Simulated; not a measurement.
# Which transitions make the dielectric constant of ZnS?

Wurtzite-2H (ZnS) in the hexagonal space group P6₃mc, a = 3.782 Å and c = 6.209 Å. The response was computed with PBEsol, from independent transitions between the bands, on a mesh of 12 × 12 × 6 k-points with the bands interpolated in between, with Gaussian lines of 0.17 eV full width. The field points along the optic axis.

By the Kramers–Kronig relation, ε₂ at all energies fixes ε₁ at zero, which with the ions held still is ε∞.

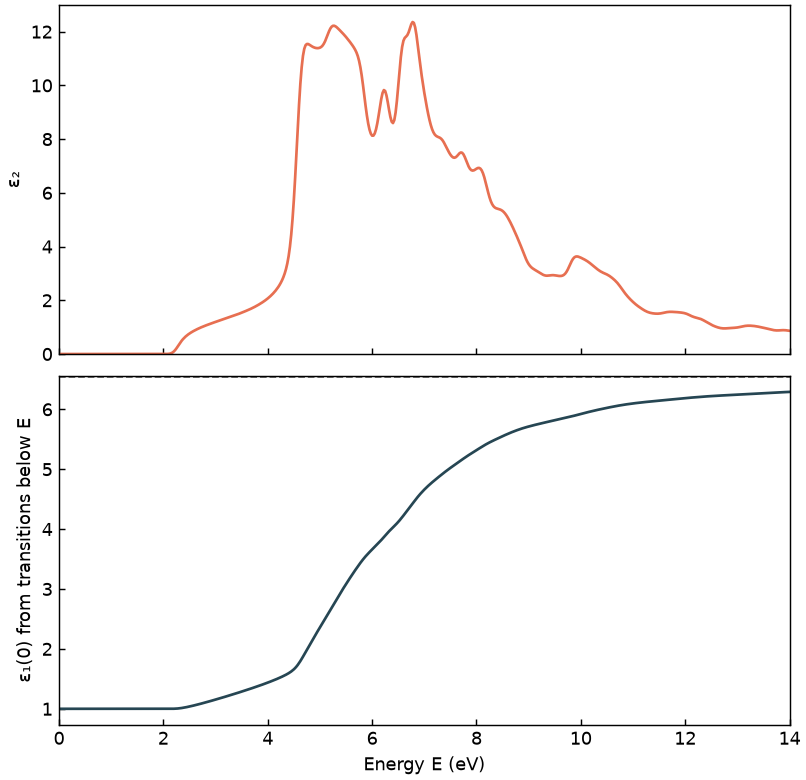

The lower curve adds up the transitions by ε₁(0) = 1 + (2/π) ∫ ε₂(E)/E dE, from zero to the energy on the axis. The dashed line marks where the run's own curve of ε₁ starts, 6.54. Half of what exceeds 1 is reached at 6.1 eV; transitions above 8 eV add 1.22. The integral ends at 6.29, so a small part comes from transitions beyond the plot. Weighted with E instead of 1/E, the same integral counts electrons: up to 14 eV it comes to 6.6 electrons for each ZnS.

Local fields, left out here, as a rule lower ε∞. The attraction between electron and hole is left out; it would move strength to lower energies. Since PBEsol tends to underestimate gaps, a measured ε∞ is probably lower.

Cost of the run (SCF, optical response and bands, PBEsol, ZnS, 4 atoms, k-mesh 7×7×4, cutoff 420 eV, dense mesh 12×12×6): 29 s of wall time on 4 threads of Intel Xeon Platinum 8581C at 2.10GHz (Emerald Rapids), shared host.
